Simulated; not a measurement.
# Charge state −1 of V_S in MgSc2S4 (Fd-3m), part 2 of 2

Wanted: the geometry of V_S at charge −1 in MgSc2S4 (Fd-3m), and the states that it brings. We take a cell of 56 host atoms with 1 S taken out.

Plane-wave PAW DFT, PBEsol; relaxation and single points of a defect supercell at fixed charge in a uniform background.

So far: The starting structure; Relaxing the atoms, PBEsol.

**2. Relaxing the atoms, PBEsol (continued)**

Level of this step: plane-wave PAW DFT, PBEsol; relaxation of all atoms of a defect supercell at fixed charge in a uniform background.

Step by step:

```
step  energy less that of the first step (eV)  largest force component (eV/Å)
   1                                   0.0000                          0.6033
   2                                  -0.5941                          0.4346
   3                                  -0.7385                          0.2631
   4                                  -0.7931                          0.0475
   5                                  -0.7969                          0.0230
   6                                  -0.7971                          0.0195
```

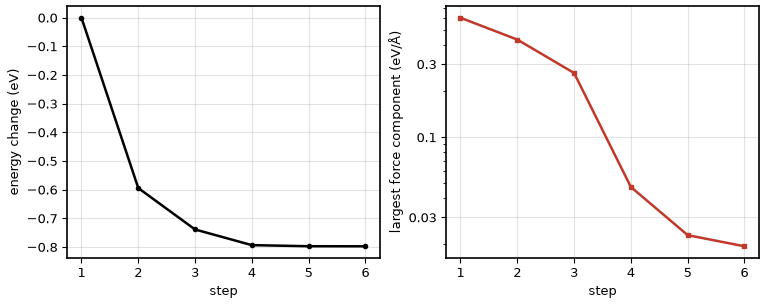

Energy and largest force along the relaxation.

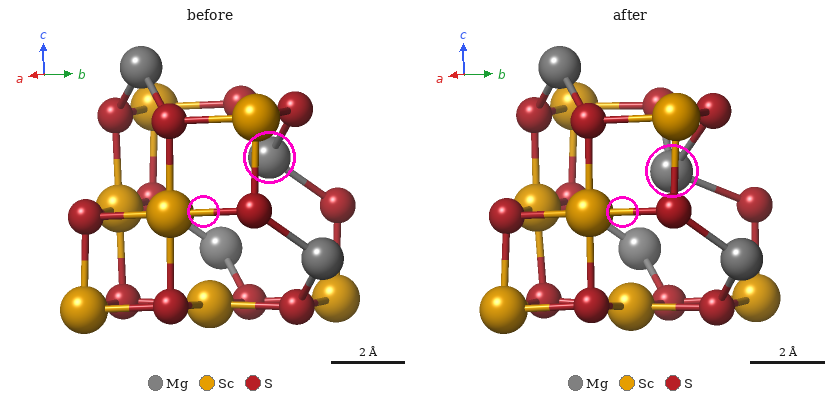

Before and after: the atoms that start within 5 Å of the centre. Mg6, which moves most, is ringed if it is among them. A ring with no atom in it marks the empty centre.

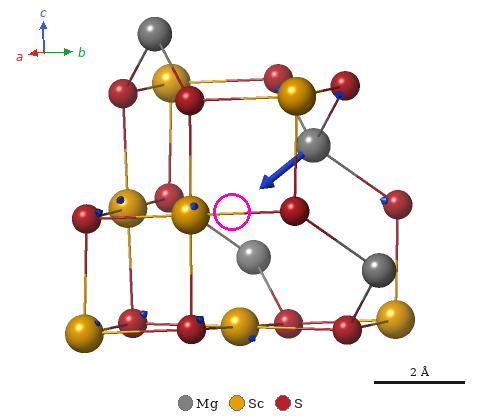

Displacements in the relaxation from the typed sites near the centre, exaggerated, the mean shift taken out; the longest in the cell stands for 0.63 Å. A ring marks the centre wherever it is empty.

The atoms that moved most (Å, from the sites as typed, ahead of the random displacement, the mean shift of all atoms taken out):

```
atom      dx      dy      dz  length
 Mg6   0.364  -0.367  -0.360   0.630
 S53   0.057  -0.059   0.029   0.087
 S41  -0.033  -0.056  -0.055   0.086
 S39  -0.056   0.033   0.052   0.083
 S54  -0.055   0.053   0.032   0.083
 S37   0.055   0.027  -0.055   0.083
 S40  -0.036   0.050   0.047   0.077
Sc18  -0.042   0.035  -0.050   0.074
```

The largest force component ends at 0.0195 eV/Å, within the tolerance of 0.02 eV/Å. The energy fell by 0.80 eV, counted from the randomly displaced start.

Neighbours of the ideal centre at the end:

```
atom  distance (Å)
 Mg6         1.811
Sc13         2.612
Sc18         2.613
Sc12         2.615
 S39         3.422
 S54         3.423
 S40         3.427
 S28         3.747
 S49         3.747
 S29         3.748
 S44         3.749
 S51         3.755
 S47         3.756
```

**3. Single point on the relaxed structure**

Defect states can disperse in a cell of this size, so the energy is taken again at a 2×2×2 shifted mesh, on the relaxed structure. This run also reports how far each state near the gap is spread, and the spin density at the nuclei.

The sampling is now a 2×2×2 shifted mesh.

The input, qm1_M1.point/input.yaml:

```yaml
crystal:
  checkpoint: "../qm1_M1.relax.run"
  host: checkpoint
total_charge: -1
basis:
  ecutwfc: 420
  xc_grid: 2
hamiltonian:
  xc: pbesol
kpoints:
  mp_grid: { grid: [2, 2, 2], shift: [0.5, 0.5, 0.5] }
magnetization:
  spin_polarized: true
  initial_magnetization: 1
  spin_locking: { lock_magnetization: hard }
scf:
  occupations: { method: fermi_dirac, width: 0.01 }
  max_iter: 60
output:
  forces: true
  eigenvalues: true
  charged_corrections:
    epsilon: 6.61
    static_epsilon: 15.67
    defect_position: [0.383083, 0.616917, 0.616917]
  eigenstates: { localisation: true }
  populations: true
  efg: {}
checkpoint:
  read: "../qm1_M1.relax.run"
  write: "../qm1_M1.point.run"
  compress: false
  write_wavefunctions: false
  write_every: 100000
```

The run is started by

```bash
$ dft run input.yaml --threads 4 --pin off --max-ram 7536MiB --backend cpu --events-out ev --progress --plain --runs-dir out
```

Numbers of over 12 decimals in the logs are rounded to 6 here.

The program printed:

```text
[...]
crystal.checkpoint: the structure is that of <dir>, a `relax` run, at its step 6: its result, under pbesol at a charge of -1 e; 55 atoms read, 0 with a starting moment; crystal.structure_sha256 for this input is
[...]
Crystal: 55 atoms, lattice volume = 1184.527 Å³
Basis set: ecut = 420 eV, 23031 PW (Γ), exchange–correlation on 144×144×144 points (8 copies of the dense FFT grid, shifted against one another)
Bands: 277, of which v1, the nominal top of the filled ones, is band 222 counted from 1 (221 counted from 0)
Symmetry: 1 space group operations
[...]
k-points: 4 of 8 (time reversal used)
[...]
Stability of the state it starts from, as read at its close in the collinear treatment: not read negative (Ritz values of 1 − χ₀K, real part plus size of imaginary part, from 1.1 to 1.2, by its mixing steps under no symmetry); [...]
Starting moments: Σ|m| = 1 μB on 55 of 55 sites; this step starts from the density that it was given
[...]
iter 1 solved again at ethr=2.56e-6 eV; its pass at ethr=3.10e-3 eV (dr2=1.13e-2 eV) is discarded
[...]
SCF iter   8: F=-76600.517752 eV  HF=-76600.517752 eV  |F-HF|=3.49e-8  |Δ(HF+E_count)|=   3.70e-8  Δρ=7.80e-7 (↑7.80e-7 ↓6.31e-7)  dr2=5.17e-8  dr2_m=2.84e-10  M=1.000 μB ∫|m|=1.076 μB  ethr=2.26e-11  ⟨swp⟩=9.6  Hψ=6793  notcnv=0
SCF 1 converged in 8 iterations: F = -76600.517752 eV  dr2 = 5.17e-8
[...]
SCF converged after 8 iterations
[...]
Magnetization: 1.0000 μB (222.0000 up, 221.0000 down)
Absolute magnetization: 1.0765 μB (∫|ρ↑−ρ↓|, with the PAW one-centre terms)
[...]
Per-site moments (μB) at R_I (Å): [(0.00730305, 1.003567), (0.00719105, 1.002348), (0.00726024, 1.001761), [... 52 left out ...]
Free energy (F): -76600.517752 eV
[...]
Internal energy: -76600.517021 eV  (E = F + TS)
E sigma→0 (E₀):  -76600.517386 eV
Entropy (-TS):   -0.000731 eV (-0.013 meV/atom)
Fermi energy:    7.631243 (↑ 7.665228, ↓ 7.313192) eV
[...]
--- Forces (eV/Å), atoms counted from 1 ---
  atom   1  Mg     0.00053494    -0.00326530    -0.00238887
  atom   2  Mg     0.02223336     0.00162061     0.00418856
  [... 3 atoms left out ...]
  atom   6  Mg     0.00343584    -0.00804357    -0.01631330
  [... 5 atoms left out ...]
  atom  12  Sc    -0.02108023    -0.01335065    -0.02753301
  atom  13  Sc     0.04590761     0.02949328     0.02279350
  [... 4 atoms left out ...]
  atom  18  Sc     0.05427546     0.01595739     0.03562421
  [... 9 atoms left out ...]
  atom  28  S     -0.00724466    -0.03044399    -0.01167252
  atom  29  S     -0.00709559    -0.03017075    -0.03370172
  [... 9 atoms left out ...]
  atom  39  S      0.00846296     0.01969145    -0.00689853
  atom  40  S      0.00363347     0.00048972     0.00008037
  [... 8 atoms left out ...]
  atom  49  S     -0.03036300     0.00462759    -0.00092712
  [... 4 atoms left out ...]
  atom  54  S      0.01239382    -0.01178218     0.01751263
  [... 1 atom left out ...]
  max |Σ_I F_I| component: 3.34e-5 eV/Å
--- PAW observables at the nuclei: V_zz in 10²¹ V/m², potentials from the cell's mean, atoms counted from 1 ---
  [... 10 lines on atoms farther from the defect left out ...]
  atom   6  Mg V_zz =    -1.212943   η = 0.0116   by run symmetry: allowed
            electrostatic potential = -1100.246298 V   contact ρ = 7765.405927 e/Å³   contact ρ_s (e/Å³): all electrons +0.023629, valence +0.024080
  [... 10 lines on atoms farther from the defect left out ...]
  atom  12  Sc V_zz =    +2.990434   η = 0.0020   by run symmetry: allowed
[...]
atom  13  Sc V_zz =    +2.961652   η = 0.0469   by run symmetry: allowed
[...]
atom  18  Sc V_zz =    +2.961014   η = 0.0514   by run symmetry: allowed
[...]
atom  28  S  V_zz =    +1.651334   η = 0.8239   by run symmetry: allowed
[...]
atom  29  S  V_zz =    +1.650470   η = 0.8168   by run symmetry: allowed
[...]
atom  39  S  V_zz =    +2.115514   η = 0.1993   by run symmetry: allowed
[...]
atom  40  S  V_zz =    +2.080419   η = 0.2382   by run symmetry: allowed
[...]
atom  49  S  V_zz =    +1.673189   η = 0.7677   by run symmetry: allowed
[...]
atom  54  S  V_zz =    +2.119934   η = 0.2081   by run symmetry: allowed
[...]
--- Charged-cell corrections in eV (Makov–Payne, q = -1.000 e, ε = 6.610 of the electrons, 15.670 with the ions) ---
[...]
E_corr1          = +0.292086  (monopole, q²α_M/2εL)
  F Makov-Payne    = n/a  (the rows are of the electrons' constant alone; dft place-levels tells what screens the charge)
[...]
--- Band table (eV; the first three rows and the last of 8) ---
[...]
[... further k-points left out ...]
--- Löwdin populations: 55 sites ---
  site symbol       q [e]    m [muB]
     0     Mg      8.5736     0.0165
     1     Mg      8.5757     0.0160
  [... 3 atoms left out ...]
     5     Mg      8.9537    -0.0011
  [... 5 atoms left out ...]
    11     Sc     10.2872     0.0536
    12     Sc     10.2877     0.0536
  [... 4 atoms left out ...]
    17     Sc     10.2870     0.0544
  [... 9 atoms left out ...]
    27      S      6.7218    -0.0007
    28      S      6.7214    -0.0007
  [... 9 atoms left out ...]
    38      S      6.7165    -0.0001
    39      S      6.7173    -0.0002
  [... 8 atoms left out ...]
    48      S      6.7172    -0.0007
  [... 4 atoms left out ...]
    53      S      6.7162    -0.0002
  [... 1 atom left out ...]
  spilling = 0.005537 (of n_electrons = 443.000000)
```

The job ended after 2.8 min (4 threads of Arm Neoverse V2, shared host; peak memory 6.1 GiB).

The column dr2 measures how far the density is from self-consistency, as an energy; F and HF (Harris–Foulkes) agree once it is small.

Under PBEsol at a 2×2×2 shifted mesh the largest force component on this structure is 0.06 eV/Å.

States next to the filling edge at the first k-point, on the run's own zero (eigenstates.tsv). The participation number counts the atoms that a state is spread over, of 55; bands count from 0.

```
spin  band  energy (eV)  occupation  participation  largest share on  share
down   215        5.236        1.00           33.5               S41   0.05
down   216        5.290        1.00           25.9               S30   0.09
down   217        5.330        1.00           30.5               S28   0.07
down   218        5.573        1.00           31.8               S41   0.06
down   219        5.584        1.00           32.6               S31   0.06
down   220        6.981        1.00            7.3               Mg6   0.30
down   221        7.678        0.00           37.1              Sc11   0.05
down   222        7.745        0.00           29.7              Sc16   0.05
down   223        7.753        0.00           29.1              Sc23   0.05
down   224        7.929        0.00           28.8              Sc16   0.06
down   225        7.956        0.00           29.5              Sc14   0.06
  up   216        5.285        1.00           25.9               S30   0.09
  up   217        5.326        1.00           30.5               S28   0.07
  up   218        5.569        1.00           31.7               S41   0.07
  up   219        5.580        1.00           32.6               S31   0.06
  up   220        6.959        1.00            7.4               Mg6   0.29
  up   221        7.616        0.99           37.1              Sc11   0.05
  up   222        7.719        0.00           29.3              Sc16   0.06
  up   223        7.729        0.00           29.0              Sc23   0.05
  up   224        7.888        0.00           28.1              Sc16   0.07
  up   225        7.915        0.00           30.6              Sc22   0.05
  up   226        7.916        0.00           29.5              Sc19   0.06
```

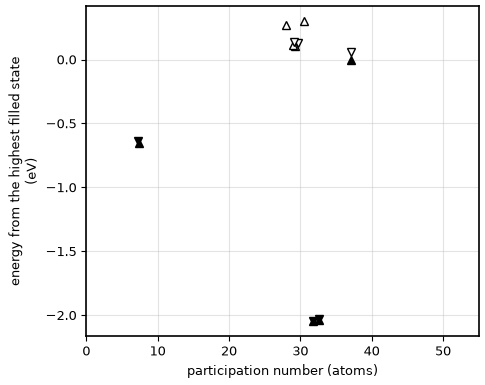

States next to the filling edge at the first k-point: energy against spread. Filled marks are occupied, open marks empty; triangles up and down are the spins.

Under PBEsol at the first k-point of a 2×2×2 shifted mesh, the highest filled state is spin up, spread over 37 of 55 atoms, and the lowest empty one, 0.06 eV above it, is spin down, spread over 37 of 55 atoms.

Valence electrons by atom (Löwdin), nearest atoms first, with the excess over far atoms of the same element, which can also hold differences between inequivalent host sites (the log counts sites from 0):

```
atom  distance from the centre (Å)  electrons  excess
 Mg6                          1.81      8.954   0.378
Sc13                          2.61     10.288   0.085
Sc18                          2.61     10.287   0.084
Sc12                          2.61     10.287   0.084
 S39                          3.42      6.716   0.001
 S54                          3.42      6.716   0.001
 S40                          3.43      6.717   0.002
 S28                          3.75      6.722   0.007
```

The atoms' spheres hold 0.53 of the 1 μB, none over 0.04 μB.

Contact couplings A = (2/3) μ0 ge μB gN μN ρs / (2S h), for each element's most abundant magnetic isotope:

```
atom  isotope  distance from the centre (Å)  contact spin density (e/Å³)  A (MHz)
 Mg8     25Mg                          5.64                        0.357    -14.5
 Mg7     25Mg                          5.64                        0.356    -14.4
 Mg5     25Mg                          5.64                        0.354    -14.4
 Mg4     25Mg                          4.41                        0.340    -13.8
 Mg3     25Mg                          4.41                        0.340    -13.8
 Mg1     25Mg                          7.02                        0.337    -13.7
 Mg2     25Mg                          4.40                        0.336    -13.6
Sc23     45Sc                          4.39                       0.0311      5.0
Sc10     45Sc                          5.92                       0.0220      3.5
 Sc9     45Sc                          5.92                       0.0215      3.5
```

From the caveats of place-levels on the PBEsol run of this state at a 2×2×2 shifted mesh, each cut to its opening words:

- charge −1 (1 μB): it parts from the run at its places by a charge that spreads by about 5.1 Å along one vector (1.8 Å or more is wide), by its potential at epsilon 6.61, taken [...]
- charge −1 (1 μB): a band-filling correction moves a carrier to the host's band edge, which changes its energy by -0.424 eV

**4. Outcome**

| Property | Result |
| --- | --- |
| charge | −1 |
| total moment | 1.00 μB, locked in the input |
| energy gained in the first finished relaxation of this state as set up | 0.80 eV, from the randomly displaced start |
| largest displacement from the ideal sites | 0.63 Å |
| atoms nearest to the centre | Mg 1.81, Sc 2.61, Sc 2.61, Sc 2.61, S 3.42, S 3.42, S 3.43 Å |
| highest filled state at the first k-point | spin up, spread over 37 of 55 atoms |
| lowest empty state at the first k-point | 0.06 eV above it, spin down, spread over 37 of 55 atoms |

At charge −1 the cell relaxes by 0.80 eV from its start (a figure that depends in part on that start) in its first finished relaxation; after the last one (PBEsol) atoms stand up to 0.63 Å from the ideal sites; at the first k-point the highest filled state is spread over 37 of 55 atoms and the lowest empty one lies 0.06 eV above it. place-levels (PBEsol) holds charge −1 at 1 μB, and puts (0/−1) at 1.47 eV (with band filling) (no change of the lowest state) above the valence top, with a gap of 1.46 eV. The energy fell by 0.797 eV from the randomly displaced start; against the sites as typed, Mg6 ends farthest off, by 0.63 Å, once the mean shift is taken out. Against a neutral run at the same places, place-levels reads the difference in charge as wide (5.11 Å where it is widest against the cell, wide from 1.83 Å); the carrier so read can be that of either run. Under PBEsol at a 2×2×2 shifted mesh, the place-levels run that reads this state adds a band-filling term of -0.42 eV, which it does where it finds carriers beyond a band edge of the host. Under PBEsol the spin or a carrier reads as spread out; as far as it is, those hyperfine couplings shrink as the cell grows and aren't those of a centre alone. What this leaves open: PBEsol makes the gap too small and tends to spread out bound carriers.

[Logs are printed without paths, hosts, clocks, repeated set-up lines and the standing remarks that a program may print on its own settings, such as how far it seeks lower states.]

[Hosts, paths, dates, database ids (printed as entryN), source tags and the programs' standing remarks are cut or masked in the printed files.]

[A defect's name tells the site on which it was built; relaxed atoms can leave that site.]

[For some hosts the program warned that the k-mesh of the response run may be too coarse for force constants and the static dielectric constant; such warnings are not shown here.]
